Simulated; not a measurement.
**GeAsH+ (doublet): correlated methods under varied settings**

What do other methods and options give for GeAsH+ (doublet) at this geometry, and how long do they take?

Program: an electronic-structure code, Gaussian basis. Level of theory: the settings change from run to run. These are calculated values, not measurements.

26 further runs of the same task are left out: 16 that didn't finish, 10 set aside as unsound or not needed.

## Step 1: What is computed

The geometry is a PBE0/def2-TZVP stationary point (not a proven minimum) of the parent state, kept for this charge and spin. No spin-orbit coupling is included. The filled d shell of Ge, As may be among the frozen orbitals whatever the setting's name suggests; the logs give the count.

3 atoms, charge 1, spin multiplicity 2.

Atoms are counted from 1 here; the program's logs count them from 0.

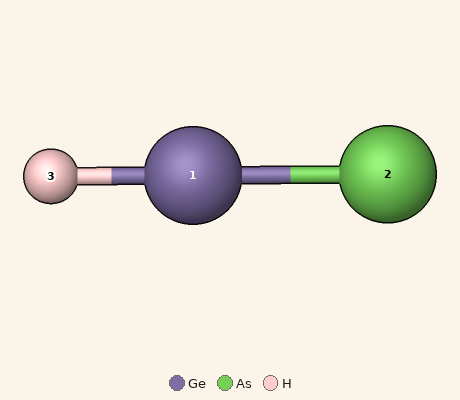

The geometry (germanium purple, arsenic green, hydrogen pink); atoms are numbered from 1 in the order of the file.

## Step 2: BCCD(T) on ROHF/cc-pVDZ

Input file in.yaml:

```yaml
crystal:
  periodic: [false, false, false]
  atoms:
    - {symbol: Ge, position_ang: [0.000000, 0.000000, 0.188400]}
    - {symbol: As, position_ang: [0.000000, 0.000000, -1.902600]}
    - {symbol: H, position_ang: [0.000000, 0.000000, 1.714200]}
basis:
  gaussian: {orbitals: cc-pVDZ}
total_charge: 1
magnetization: {spin_polarized: false, initial_magnetization: 1}
correlation: {method: bccd_t, electrons: outside_noble_gas}
accuracy: high
```

Run with:

```
dft run in.yaml --threads 1 --pin off --events-out ev --progress --plain --max-ram 2393MiB
```

What it wrote, shortened:

```text
Functional definition: HF
  name "HF"
  cite "Fock, Z. Phys. 61, 126 (1930) doi:10.1007/BF01340294"
  parent pbe
[...]
1138 factors; integrals over basis functions are off by at most 4.5e-9 eV
[...]
mean field -117274.43992354 eV, -4309.7561757196 hartree, gradient 1.6e-8 eV, S^2 0.750000; 3 other end points of the search recorded, 0 dependent functions left out
[...]
determinant -117274.43992354 eV, -4309.7561757196 hartree, with singles and doubles -117279.38263593 eV, -4309.9378170498 hartree
determinant -117271.52820154 eV, -4309.6491719099 hartree, with singles and doubles -117277.01367019 eV, -4309.8507591645 hartree
28 core orbitals not correlated: weight in the atoms' cores, before any rotation towards them, 0.999 or more for the frozen orbitals, at most 0.001 for the correlated occupied ones
reference -117274.43992354 eV, -4309.7561757196 hartree; 5, 4 occupied and 26, 27 virtual orbitals, 1138 factors
second order -4.16964758 eV of doubles, -0.03873158 eV of singles
cycle   1  -4.92991405 eV  change    1.3e-2 eV  update   1.7e-2
[...]
cycle  24  -4.92906528 eV  change  -6.4e-11 eV  update  8.2e-10
perturbative correction -0.24340502 eV, -0.0089449693 hartree
Total energy: -117279.61239383 eV, -4309.9462604968 hartree
```

It took 28 s on 1 thread of AMD EPYC, shared host.

From the report: correlation -5.1725 eV; largest double amplitude 0.14.

## Step 3: BCCD(T)/def2-SVP

in.yaml: that of step 2 with these lines changed.

```diff
@@ -7,6 +7,9 @@
 basis:
-  gaussian: {orbitals: cc-pVDZ}
+  gaussian: {orbitals: def2-SVP}
 total_charge: 1
-magnetization: {spin_polarized: false, initial_magnetization: 1}
+magnetization: {spin_polarized: true, initial_magnetization: 1}
+hamiltonian: {xc: {name: PBE}}
 correlation: {method: bccd_t, electrons: outside_noble_gas}
 accuracy: high
+scf: {lower_state_search: light}
+output: {forces: true}
```

The command is unchanged.

What it wrote, shortened:

```text
Functional definition: PBE
  name "PBE"
  cite "Perdew, Burke & Ernzerhof, Phys. Rev. Lett. 77, 3865 (1996) doi:10.1103/PhysRevLett.77.3865"
  parent pbe
[...]
1182 factors; integrals over basis functions are off by at most 4.3e-9 eV
[...]
mean field -117333.71579350 eV, -4311.9345237619 hartree, gradient 7.5e-9 eV, S^2 0.752134; 2 other end points of the search recorded, 0 dependent functions left out
28 core orbitals not correlated: weight in the atoms' cores, before any rotation towards them, 0.998 or more for the frozen orbitals, at most 0.001 for the correlated occupied ones
reference -117260.42600903 eV, -4309.2411738603 hartree; 5, 4 occupied and 36, 37 virtual orbitals, 1182 factors
second order -4.61303489 eV of doubles, -0.34838524 eV of singles
cycle   1  -5.14804297 eV  change   -2.0e-1 eV  update   9.0e-2
[...]
cycle  29  -5.39834599 eV  change   3.4e-10 eV  update  6.7e-10
perturbative correction -0.25781363 eV, -0.0094744762 hartree
[...]
Total energy: -117266.08216865 eV, -4309.4490338924 hartree
Atom 0 at     0.000000     0.000000     0.188400 Å, force     0.000000     0.000000     3.315919 eV/Å
Atom 1 at     0.000000     0.000000    -1.902600 Å, force     0.000000    -0.000000    -3.416031 eV/Å
Atom 2 at     0.000000     0.000000     1.714200 Å, force    -0.000000     0.000000     0.100112 eV/Å
Dipole moment:     0.000000     0.000000     0.472238 e Å
```

It took 56 s on 1 thread of AMD EPYC, shared host; peak memory 0.41 GiB.

From the report: ⟨S²⟩ of the determinant 0.752 (pure doublet: 0.75); correlation -5.6562 eV; largest double amplitude 0.14.

## Step 4: CCSD(T) on ROHF/aug-cc-pVDZ

Input file in.yaml:

```yaml
crystal:
  periodic: [false, false, false]
  atoms:
    - {symbol: Ge, position_ang: [0.000000, 0.000000, 0.188400]}
    - {symbol: As, position_ang: [0.000000, 0.000000, -1.902600]}
    - {symbol: H, position_ang: [0.000000, 0.000000, 1.714200]}
basis:
  gaussian: {orbitals: aug-cc-pVDZ}
total_charge: 1
magnetization: {spin_polarized: false, initial_magnetization: 1}
correlation: {method: ccsd_t, electrons: outside_noble_gas, diis_vectors: 12}
```

Same command.

What it wrote, shortened:

```text
Functional definition: HF
  name "HF"
  cite "Fock, Z. Phys. 61, 126 (1930) doi:10.1007/BF01340294"
  parent pbe
[...]
921 factors; integrals over basis functions are off by at most 9.3e-4 eV
[...]
mean field -117274.52477090 eV, -4309.7592938025 hartree, gradient 2.1e-6 eV, S^2 0.750000; 3 other end points of the search recorded, 0 dependent functions left out
[...]
determinant -117274.52477090 eV, -4309.7592938025 hartree, with singles and doubles -117279.59408748 eV, -4309.9455877510 hartree
determinant -117271.59579184 eV, -4309.6516558074 hartree, with singles and doubles -117277.21794710 eV, -4309.8582662025 hartree
28 core orbitals not correlated: weight in the atoms' cores, before any rotation towards them, 0.999 or more for the frozen orbitals, at most 0.001 for the correlated occupied ones
reference -117274.52477090 eV, -4309.7592938025 hartree; 5, 4 occupied and 48, 49 virtual orbitals, 921 factors
second order -4.28321464 eV of doubles, -0.04100605 eV of singles
cycle   1  -5.05733598 eV  change   -9.0e-2 eV  update   1.6e-2
[...]
cycle   9  -5.06454629 eV  change    5.8e-6 eV  update   6.0e-6
perturbative correction -0.24763166 eV, -0.0091002958 hartree
Total energy: -117279.83694885 eV, -4309.9545127415 hartree
```

It took 41 s on 1 thread of AMD EPYC, shared host; peak memory 0.25 GiB.

From the report: correlation -5.3122 eV; T1 0.024; largest double amplitude 0.13.

## Step 5: BCCD on UHF/6-31G

Input file in.yaml:

```yaml
crystal:
  periodic: [false, false, false]
  atoms:
    - {symbol: Ge, position_ang: [0.000000, 0.000000, 0.188400]}
    - {symbol: As, position_ang: [0.000000, 0.000000, -1.902600]}
    - {symbol: H, position_ang: [0.000000, 0.000000, 1.714200]}
basis:
  gaussian: {orbitals: 6-31G, fitting: {mean_field: def2-universal-jkfit}, point_charges: [{charge: -1.00, position_ang: [3.677, 0.590, -0.043]}]}
total_charge: 1
magnetization: {spin_polarized: true, initial_magnetization: 1}
correlation: {method: bccd, electrons: outside_noble_gas}
scf: {lower_state_search: light}
```

The command is unchanged.

What it wrote, shortened:

```text
Functional definition: HF
  name "HF"
  cite "Fock, Z. Phys. 61, 126 (1930) doi:10.1007/BF01340294"
  parent pbe
[...]
550 factors; integrals over basis functions are off by at most 7.2e-2 eV
[...]
mean field -117261.07204028 eV, -4309.2649150708 hartree, gradient 3.4e-6 eV, S^2 1.171523; 17 other end points of the search recorded, 0 dependent functions left out
determinant -117261.07204028 eV, -4309.2649150708 hartree, with singles and doubles -117263.98184510 eV, -4309.3718484256 hartree
determinant -117260.86776542 eV, -4309.2574081081 hartree, with singles and doubles -117263.97010666 eV, -4309.3714170460 hartree
determinant -117260.78774347 eV, -4309.2544673558 hartree, with singles and doubles -117263.72816396 eV, -4309.3625258159 hartree
determinant -117260.61057910 eV, -4309.2479566855 hartree, with singles and doubles -117263.72062473 eV, -4309.3622487544 hartree
[...]
determinant -117260.86776542 eV, -4309.2574081081 hartree, with singles and doubles -117263.99484338 eV, -4309.3723261038 hartree
determinant -117260.78774347 eV, -4309.2544673558 hartree, with singles and doubles -117263.75870889 eV, -4309.3636483214 hartree
determinant -117260.61057910 eV, -4309.2479566855 hartree, with singles and doubles -117263.74214438 eV, -4309.3630395868 hartree
28 core orbitals not correlated: weight in the atoms' cores, before any rotation towards them, 0.997 or more for the frozen orbitals, at most 0.002 for the correlated occupied ones
reference -117260.86776542 eV, -4309.2574081084 hartree; 5, 4 occupied and 27, 28 virtual orbitals, 550 factors
second order -2.42621262 eV of doubles, -0.00000000 eV of singles
cycle   1  -3.12154663 eV  change    5.5e-3 eV  update   3.2e-2
[...]
cycle  13  -3.11374858 eV  change   -5.9e-7 eV  update   6.3e-6
WARN: the results are in doubt because among natural orbitals full CI differs from the method by -0.090 eV
Total energy: -117263.98151400 eV, -4309.3718362582 hartree
In doubt: among natural orbitals full CI differs from the method by -0.090 eV
```

Run time: 85 s. Hardware: 1 thread of AMD EPYC, shared host.

From the report: ⟨S²⟩ of the determinant 0.875 (pure doublet: 0.75); correlation -3.1137 eV; largest double amplitude 0.16. The program marks this result as in doubt; its last lines say why.

## Step 6: All runs side by side

 † marks a result that the program doubts.

```csv
level,correlated,functions,energy (eV),time
BCCD(T) on ROHF/cc-pVDZ,outside noble gas,59,-117279.6124,28 s
BCCD(T)/def2-SVP (on PBE orbitals),outside noble gas,69,-117266.0822,56 s
CCSD(T) on ROHF/aug-cc-pVDZ,outside noble gas,81,-117279.8369,41 s
BCCD on UHF/6-31G (beside a point charge) †,outside noble gas,60,-117263.9815,85 s
```

## Step 7: Outcome

| quantity | value |
| --- | --- |
| runs | 4 |
| quickest | BCCD(T) on ROHF/cc-pVDZ, 28 s |
| slowest | BCCD on UHF/6-31G (beside a point charge) †, 85 s |

Total energies in different bases, with other cores or another treatment of relativity can't be set against each other. BCCD on UHF/6-31G (beside a point charge) † took 3 times as long as BCCD(T) on ROHF/cc-pVDZ; the jobs differ in more than the method.
